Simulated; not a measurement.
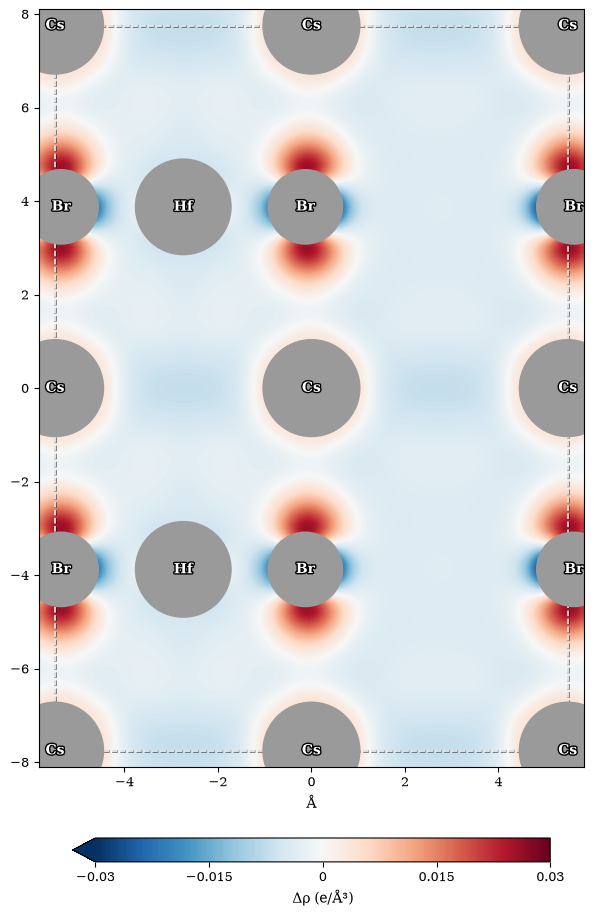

Cs2HfBr6. Density of the crystal less the densities of its Cs sublattice and of the rest (Hf and Br), each computed alone with the atoms in place (the rest with spin, the Cs sublattice without): a map on the (101) plane of the conventional cell, with grey discs over the atomic cores. Cores are masked to 1.0 Å (Cs), 1.0 Å (Hf) and 0.8 Å (Br).

Space group Fm-3m. The cell comes from a database of computed structures, not from a measurement.

Level of theory: DFT PBE, scalar-relativistic, plane waves, PAW.

Core electrons are frozen (PAW), so the fields are smoothed inside the atomic spheres.

Input

```
crystal:
  lattice:
    - [0.0, 5.48243604, 5.48243604]
    - [5.48243604, 0.0, 5.48243604]
    - [5.48243604, 5.48243604, 0.0]
  atoms:
    - { symbol: Cs, position: [0.25, 0.25, 0.25] }
    - { symbol: Cs, position: [0.75, 0.75, 0.75] }
    - { symbol: Hf, position: [0.0, 0.0, 0.0] }
    - { symbol: Br, position: [0.76178227, 0.23821773, 0.76178227] }
    - { symbol: Br, position: [0.23821773, 0.23821773, 0.76178227] }
    - { symbol: Br, position: [0.76178227, 0.76178227, 0.23821773] }
    - { symbol: Br, position: [0.23821773, 0.76178227, 0.23821773] }
    - { symbol: Br, position: [0.23821773, 0.76178227, 0.76178227] }
    - { symbol: Br, position: [0.76178227, 0.23821773, 0.23821773] }
basis:
  ecutwfc: 420
  fft_grid_basis: typed
kpoints:
  mp_grid: { grid: [4, 4, 4] }
hamiltonian:
  xc: pbe
  pseudopotentials: { kind: paw }
scf:
  occupations: { method: gaussian, width: 0.05 }
output:
  forces: true
  stress: true
  eigenvalues: true
  bader: true
  write_density: true
  volumetric_format: npy
  elf: true
```

Run with:

```sh
dft run input.yaml --threads 2 --pin off --max-ram 4096MiB --backend cpu --events-out ev --progress --plain --runs-dir out
```

The picture shows the conventional cell (a = 10.96 Å, b = 10.96 Å, c = 10.96 Å, α = 90.00°, β = 90.00°, γ = 90.00°).

> Which way does charge flow, and where does it go?

Over the whole cell, outside the masked cores, the largest gain, 0.03 e/Å³, lies 0.9 Å from a bromine nucleus, and the largest loss lies at the edge of the masked core of Br.
About 0.4 e is rearranged for each Cs atom.
By Bader's partition Cs carries +0.86 e, so it gives electrons to the rest.

> What is E(crystal) − E(Cs sublattice) − E(rest) for each Cs atom?

E(crystal) − E(Cs sublattice) − E(rest) is −4.9 eV for each Cs atom (negative: bound). The references are the frozen sublattices, not the elements, so this isn't a formation energy. A moment in a sublattice run without spin would make it less negative.

Run times: 53 s (whole crystal), 54 s (the rest) and 6.2 s (sublattice Cs), on 2 threads of Arm Neoverse N1, with other jobs on the host.
